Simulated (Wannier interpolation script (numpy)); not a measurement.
# The intrinsic spin Hall effect of TaRu

TaRu, tetragonal, space group P4/mmm (No. 123), with a = 3.053 Å and c = 3.389 Å. The run is a PBE calculation with spin–orbit coupling in the unnamed code; Wannier functions (5 × 5 × 4 k-points) carry it to the 60 × 60 × 48 points of the sum, with Fermi occupations at 100 K. The component σ^z_xy gives the flow along x of spin along z when the field points along y; the unit is (ħ/e) S/cm, and numbers given in ħ/2e are twice as large. Here x lies along a and z along c.

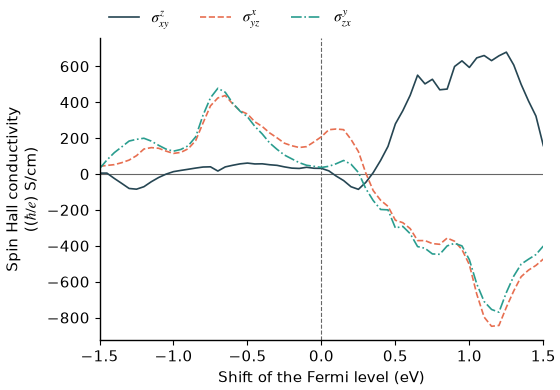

At the Fermi level the component σ^z_xy is 31 (ħ/e) S/cm. A shift by up to 0.1 eV either way takes it anywhere between −12 and 37 (ħ/e) S/cm. σ^z_xy lies farthest from zero at +1.25 eV, with 679 (ħ/e) S/cm. Quantum ESPRESSO, with its own potentials, gives 57 (ħ/e) S/cm for the same cell (σ^z_xy), so the digits say more than the method can. Small kinks in the curve can come from the finite mesh. The other components shown are σ^x_yz = 208 and σ^y_zx = 36 (ħ/e) S/cm at the Fermi level, so the response depends on how spin and current lie to the crystal axes. The shift moves the filling alone; the bands stay those of the pure crystal. What impurities add to the effect isn't part of this sum.

The run (Wannier interpolation script, sums over meshes up to 60×60×48, PBE, spin-orbit, TaRu, 2 atoms, k-mesh 5×5×4, cutoff 910 eV) took 79 s on 2 threads of Arm Neoverse V1, shared host. The earlier runs whose files it reads are not counted.
